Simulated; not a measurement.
# NiSi$_{2}$: single-point calculation

- system: NiSi$_{2}$ (slab, 6 atoms in the cell)
- method: DFT PBE+D3(BJ), scalar-relativistic, plane waves, PAW, PAW set soft_1, no spin polarisation

The structure derives from an entry of the Crystallography Open Database. Figures and captions count atoms from 1; the log counts them from 0 in places.

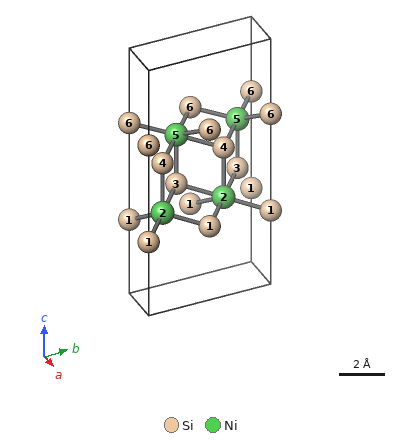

*The input geometry (ball-and-stick view of the 1 × 2 repeat of the cell, with the vacuum cut short, seen slightly off an axis; atoms are numbered from 1 in the order of the input). An atom can appear more than once, as a periodic image.*

Near neighbours in the periodic cell (some may lie outside the picture): Si has 3 Ni at 2.30 to 2.33 Å; Ni has 7 Si at 2.30 to 2.34 Å; Si has 4 Ni at 2.31 to 2.34 Å.

**Input**
```yaml
crystal:
  lattice:
    - [3.8050033461, 0.0, 0.0]
    - [-1.9025016731, 3.2952295592, 0.0]
    - [0.0, 0.0, 21.8577178808]
  atoms:
    - { symbol: Si, position: [0.0, 0.0, 0.1830017215] }
    - { symbol: Ni, position: [0.6666666667, 0.3333333333, 0.218535763] }
    - { symbol: Si, position: [0.3333333333, 0.6666666667, 0.2540698046] }
    - { symbol: Si, position: [0.6666666667, 0.3333333333, 0.3254011856] }
    - { symbol: Ni, position: [0.3333333333, 0.6666666667, 0.3595950511] }
    - { symbol: Si, position: [0.0, 0.0, 0.3915192761] }
basis:
  ecutwfc: 420
kpoints:
  mp_grid: { grid: [9, 9, 1] }
hamiltonian:
  xc: pbe
  pseudopotentials: { kind: paw, paw: { folder: soft_1 } }
  dispersion: d3bj
scf:
  occupations: { method: gaussian, width: 0.1 }
output:
  forces: true
  eigenvalues: true
efield:
  axis: 3
  dipole_correction: true
  ramp_width: 0.04
```

Hardware: 1 thread of Arm Neoverse V1, 24 GiB of memory available, shared host.

Launched with:
```bash
dft run input.yaml --threads 1 --pin off --max-ram 3072MiB --backend cpu --events-out ev --progress --plain --runs-dir out
```

**What the program printed**
```
Engine: dft, aarch64-unknown-linux-gnu
Pseudopotentials: kind: paw
Pseudopotential: Si, paw, valence charge 4, recommended cutoff 420 eV (normal), [file]
Pseudopotential: Ni, paw, valence charge 18, recommended cutoff 420 eV (normal), [file]
Functional definition: PBE
  parameter kappa = 0.804
  parameter beta = 0.06672455060314922
  exchange = pbe_x(kappa = kappa, mu = beta*pi^2/3)
  correlation = pbe_c(beta = beta)
Crystal: 6 atoms, lattice volume = 274.060 Å³
Basis set: ecut = 420 eV, 5401 PW (Γ), exchange–correlation on 54×54×300 points (8 copies of the dense FFT grid, shifted against one another)
Bands: 32, of which v1, the nominal top of the filled ones, is band 26 counted from 1 (25 counted from 0)
Symmetry: 6 space group operations
Space group: P3m1 (ITA 156), of the structure as read, at distance tolerance 6.5e-5 Å
k-points: 12 of 81 (time reversal used)
Non-local potential: Si, projectors of the file, l = 0: 2, l = 1: 2, l = 2: 1
Non-local potential: Ni, projectors of the file, l = 0: 3, l = 1: 2, l = 2: 3, l = 3: 1
PAW form: soft (Blöchl's): semilocal exchange-correlation on the pseudo side does not see the compensation charge
PAW one-centre angular grid: Si, 110 points (default); XC on 64 Gauss nodes
PAW one-centre angular grid: Ni, 590 points (default); XC on 64 Gauss nodes
Initial density: superposition of atomic densities (neutral atoms: chi_scale 0, normalization atom)
Initial wavefunctions: pseudopotential atomic-orbital guess
Functional: x = pbe(κ = 0.804, μ = 0.2195149727645171), c = pbe(β = 0.06672455060314922)
SCF iter   1: F=—  HF=-14227.890423 eV  |F-HF|=—  |Δ(HF+E_count)|=         —  Δρ=6.44e-2  dr2=1.72e1  ethr=3.10e-3  p=-0.000 e·Å  D=-6.81e-7 V/Å  ΔV_dip=0.00 eV  dr2_dipole=3.31e-3  V_vac-E_F(+/−)=7.11/7.11 eV  ⟨swp⟩=10.7  Hψ=2336  notcnv=0
efield: sawtooth ramp at fractional position 0.7673 (placed from the atoms, in the widest stretch of the axis that holds none; the zero of the levels goes with the place), width 0.0400; the density the first Hamiltonian is built on has a dipole p = -0.000 e·Å; the dipole correction subtracts the counter field D = -6.81e-7 V/Å, which shifts the + side's vacuum level by +0.00 eV against the − side's; the planar-averaged density in the ramp window peaks in size at 2.3e-6 e/Å³
preconditioner: auto → LDOS  [insulator: Δε(μ)=0.312 eV  Ē_g=7.566 eV  σ=0.100 eV  W_gap=0.67  n_scr=44 (ndim 8)  ℏωp=13.5 eV  f_vac=0.615  D(μ)=2.92/eV (n_scr^D=8)  ε∞_Penn≈4.2  β→1.0]
SCF iter   2: F=—  HF=-14225.003836 eV  |F-HF|=—  |Δ(HF+E_count)|=    2.89e0  Δρ=2.99e-2  dr2=1.41e0  ethr=3.10e-3  p=0.009 e·Å  D=6.06e-3 V/Å  ΔV_dip=-0.13 eV  dr2_dipole=4.45e-3  V_vac-E_F(+/−)=4.66/4.80 eV  ⟨swp⟩=4.6  Hψ=1022  notcnv=0  defer=15
SCF iter   3: F=—  HF=-14225.238617 eV  |F-HF|=—  |Δ(HF+E_count)|=   2.35e-1  Δρ=3.68e-2  dr2=2.22e0  ethr=2.70e-3  p=0.003 e·Å  D=1.89e-3 V/Å  ΔV_dip=-0.04 eV  dr2_dipole=5.99e-4  V_vac-E_F(+/−)=4.81/4.85 eV  ⟨swp⟩=2.8  Hψ=833  notcnv=0  defer=17
SCF iter   4: F=—  HF=-14224.946731 eV  |F-HF|=—  |Δ(HF+E_count)|=   2.92e-1  Δρ=2.01e-3  dr2=1.99e-2  ethr=2.70e-3  p=0.004 e·Å  D=2.46e-3 V/Å  ΔV_dip=-0.05 eV  dr2_dipole=1.06e-3  V_vac-E_F(+/−)=4.63/4.68 eV  ⟨swp⟩=2.2  Hψ=572  notcnv=0  defer=17
SCF iter   5: F=—  HF=-14224.950728 eV  |F-HF|=—  |Δ(HF+E_count)|=   4.00e-3  Δρ=6.97e-4  dr2=2.62e-3  ethr=3.83e-5  p=0.002 e·Å  D=1.48e-3 V/Å  ΔV_dip=-0.03 eV  dr2_dipole=5.23e-4  V_vac-E_F(+/−)=4.56/4.59 eV  ⟨swp⟩=2.0  Hψ=719  notcnv=0  defer=17
SCF iter   6: F=—  HF=-14224.951634 eV  |F-HF|=—  |Δ(HF+E_count)|=   9.06e-4  Δρ=4.84e-4  dr2=8.05e-4  ethr=5.04e-6  p=0.001 e·Å  D=5.92e-4 V/Å  ΔV_dip=-0.01 eV  dr2_dipole=1.53e-4  V_vac-E_F(+/−)=4.53/4.54 eV  ⟨swp⟩=2.3  Hψ=562  notcnv=0  defer=17
SCF iter   7: F=—  HF=-14224.951626 eV  |F-HF|=—  |Δ(HF+E_count)|=   8.53e-6  Δρ=2.62e-4  dr2=2.00e-4  ethr=1.55e-6  p=0.000 e·Å  D=1.83e-4 V/Å  ΔV_dip=-0.00 eV  dr2_dipole=4.25e-5  V_vac-E_F(+/−)=4.52/4.52 eV  ⟨swp⟩=2.1  Hψ=531  notcnv=0  defer=17
SCF iter   8: F=—  HF=-14224.951641 eV  |F-HF|=—  |Δ(HF+E_count)|=   1.56e-5  Δρ=1.57e-4  dr2=7.01e-5  ethr=3.84e-7  p=-0.000 e·Å  D=-5.79e-5 V/Å  ΔV_dip=0.00 eV  dr2_dipole=1.12e-5  V_vac-E_F(+/−)=4.52/4.52 eV  ⟨swp⟩=2.3  Hψ=586  notcnv=0  defer=17
SCF iter   9: F=—  HF=-14224.951480 eV  |F-HF|=—  |Δ(HF+E_count)|=   1.61e-4  Δρ=2.43e-5  dr2=2.97e-6  ethr=1.35e-7  p=-0.000 e·Å  D=-2.30e-4 V/Å  ΔV_dip=0.01 eV  dr2_dipole=7.28e-7  V_vac-E_F(+/−)=4.52/4.51 eV  ⟨swp⟩=2.2  Hψ=503  notcnv=0  defer=17
SCF iter  10: F=—  HF=-14224.951482 eV  |F-HF|=—  |Δ(HF+E_count)|=   1.38e-6  Δρ=2.54e-5  dr2=1.40e-6  ethr=5.71e-9  p=-0.000 e·Å  D=-2.63e-4 V/Å  ΔV_dip=0.01 eV  dr2_dipole=9.63e-8  V_vac-E_F(+/−)=4.52/4.51 eV  ⟨swp⟩=2.7  Hψ=718  notcnv=0  defer=17
SCF iter  11: F=—  HF=-14224.951482 eV  |F-HF|=—  |Δ(HF+E_count)|=   4.60e-7  Δρ=7.52e-6  dr2=1.42e-7  ethr=2.70e-9  p=-0.000 e·Å  D=-2.70e-4 V/Å  ΔV_dip=0.01 eV  dr2_dipole=1.15e-8  V_vac-E_F(+/−)=4.52/4.51 eV  ⟨swp⟩=2.0  Hψ=480  notcnv=0  defer=17
SCF iter  12: F=-14224.951482 eV  HF=-14224.951482 eV  |F-HF|=3.08e-8  |Δ(HF+E_count)|=   3.42e-7  Δρ=1.30e-6  dr2=4.74e-9  ethr=1.92e-10  p=-0.000 e·Å  D=-2.72e-4 V/Å  ΔV_dip=0.01 eV  dr2_dipole=2.34e-10  V_vac-E_F(+/−)=4.52/4.51 eV  ⟨swp⟩=13.9  Hψ=2122  notcnv=0
SCF 1 converged in 12 iterations: F = -14224.951482 eV  dr2 = 4.74e-9
  greatest PAW one-centre occupation: 1.000 electrons in one spin orbital (limit 2), on the Ni atom at site 4 (counted from 0), in its partial waves of l = 1
```

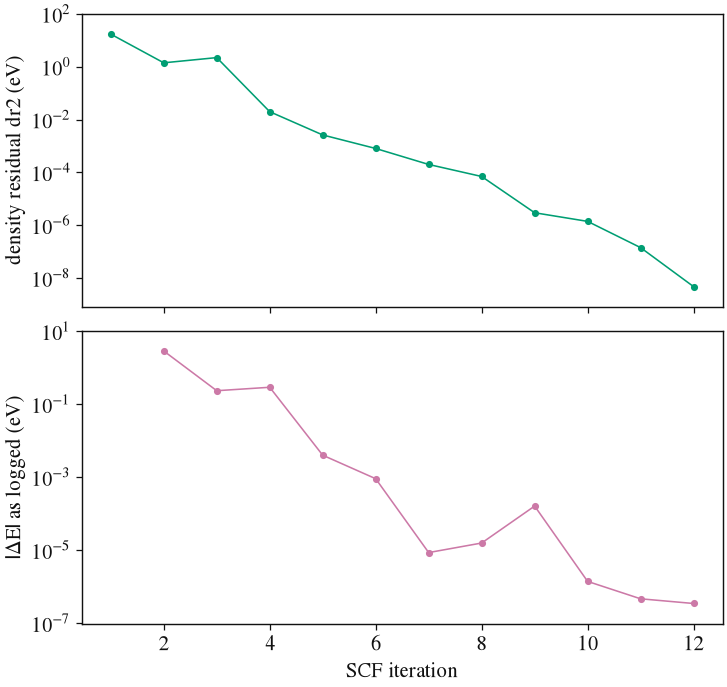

*Convergence of the self-consistent field: density residual dr2 and size of the energy change against the SCF iteration.*

The residual falls almost steadily, with no more than small rises.

```
SCF converged after 12 iterations
Free energy (F): -14224.951482 eV
Harris-Foulkes:  -14224.951482 eV  (|F-HF|=3.08e-8)
Internal energy: -14224.931899 eV  (E = F + TS)
E sigma→0 (E₀):  -14224.941691 eV
Entropy (-TS):   -0.019584 eV (-3.264 meV/atom)
Fermi energy:    0.492112 eV
Dipole field:    D = -0.000289 V/Å  (p = -0.000438 e·Å, saw-weighted, corrected)
Work function:   Φ+ = 4.5198 eV   Φ− = 4.5135 eV
Levels:          The Fermi level and band energies are counted from a zero that moves with the ramp; work functions are not
--- Per-component energies (eV) ---
  E_band       = -1324.613621
  E_kinetic    = 850.488723
  E_local      = -47158.565274  (includes V_loc(G=0)·N_el)
  E_nonlocal   = -154.615826
  E_hartree    = 23409.933390
  E_xc         = -455.353184
  E_vxc        = -487.383545  (∫ρ·V_xc dr)
  E_paw        = -5353.235100  (= ΣΔE_a)
  E_vpaw       = -1194.412393  (= ΣTr[D̂ρ^β])
  E_aug_tail   = 0.001881  (compensation charges beyond the density's cutoff)
  E_efield     = 0.000000  (sawtooth field / dipole correction)
  E_vefield    = 0.000536  (∫n·V_field dr)
  E_ewald      = 14638.225547
  E_disp       = -1.812055  (pairwise vdW)
  E_smearing   = -0.019584  (= −TS)
  E_closure    = -0.000000  (closes the sum)
  Σ components = -14224.951482   (vs F -14224.951482, Δ=0.00e0)
--- Forces (eV/Å), atoms counted from 1 ---
  atom   1  Si     0.00000000     0.00000000     0.53240199
  atom   2  Ni    -0.00000000     0.00000000     0.01582295
  atom   3  Si     0.00000000     0.00000000    -0.56360354
  atom   4  Si     0.00000000     0.00000000     0.00703162
  atom   5  Ni     0.00000000     0.00000000     0.00965577
  atom   6  Si     0.00000000     0.00000000    -0.00129511
  max |Σ_I F_I| component: 1.37e-5 eV/Å
--- Band table (eV; the first three rows and the last of 12) ---
  k-point 0: bands = ["-103.7817", "-103.6371", "-64.2135", "-64.2135", "-64.1179", "-64.0533", "-64.0533", "-63.9998", "-12.5297", "-10.5306", "-7.1331", "-4.2615", "-4.2615", "-3.9201", "-3.9201", "-3.7237", "-3.0762", "-2.5941", "-2.5941", "-2.3443", "-2.3443", "-1.6853", "0.5056", "0.5056", "1.5692", "2.0085", "2.2465", "2.2465", "2.8089", "3.1560", "3.1560", "3.3874"]
  k-point 1: bands = ["-103.7817", "-103.6371", "-64.2136", "-64.2135", "-64.1179", "-64.0534", "-64.0533", "-63.9998", "-12.3671", "-10.3686", "-7.0519", "-4.7162", "-4.2297", "-4.1263", "-3.8361", "-3.4276", "-3.0609", "-2.6541", "-2.6501", "-2.3280", "-2.3043", "-1.7688", "-0.4715", "0.0136", "1.0635", "1.6061", "1.7036", "1.7377", "2.7126", "3.1527", "3.9274", "4.2584"]
  k-point 2: bands = ["-103.7817", "-103.6371", "-64.2139", "-64.2136", "-64.1179", "-64.0536", "-64.0534", "-63.9998", "-11.8843", "-9.8919", "-6.8906", "-5.6086", "-4.5825", "-4.1424", "-3.5982", "-3.4280", "-3.0442", "-2.7451", "-2.6063", "-2.3776", "-2.3095", "-1.9005", "-1.2402", "-0.7796", "-0.6766", "0.5709", "1.2140", "1.5131", "2.8271", "3.6636", "3.9247", "4.6570"]
  k-point 11: bands = ["-103.7817", "-103.6371", "-64.2142", "-64.2142", "-64.1178", "-64.0539", "-64.0539", "-63.9998", "-8.7739", "-8.6652", "-8.0559", "-7.3131", "-5.3698", "-5.2891", "-4.5391", "-3.5933", "-3.5128", "-2.7360", "-2.7297", "-2.6608", "-2.3922", "-2.1917", "-2.1686", "-2.0245", "-0.4897", "-0.4040", "-0.0507", "0.6116", "3.4557", "3.5545", "3.7844", "5.7013"]
```

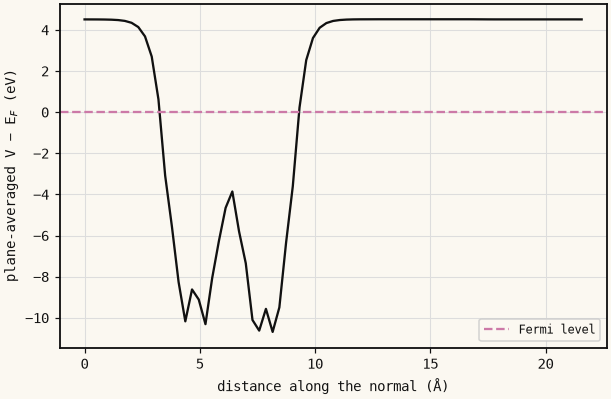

*Plane average of the electrostatic potential energy of an electron across the cell, from the Fermi level.*

The vacuum level lies 4.52 eV above the Fermi level.

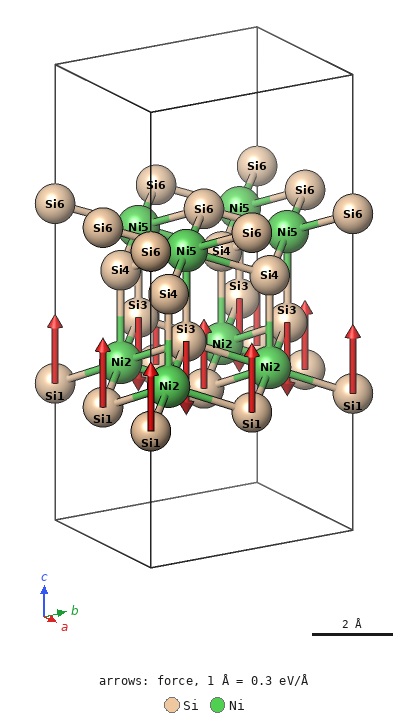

*Forces on the atoms as red arrows (ball-and-stick view of the 2 × 2 repeat of the cell, with the vacuum cut short, seen slightly off an axis; atoms are numbered from 1 in the order of the input); the smallest are left out.*

The largest act on Si3 (0.56 eV/Å); Si1 (0.53 eV/Å). The geometry is not a stationary point of this energy.

**Summary**

```tsv
quantity	value
outcome	converged
electrons treated	52
free energy	−14224.9515 eV
work function, top face	4.52 eV
work function, bottom face	4.51 eV
Fermi energy	0.492 eV
gap on the k-point mesh	none (metallic)
work function (upper face)	4.52 eV
largest force (length of the vector)	0.564 eV/Å
wall time	13 s
peak memory	0.42 GiB
```

**Notes**

The run has no spin polarisation, so a magnetic state may lie lower.
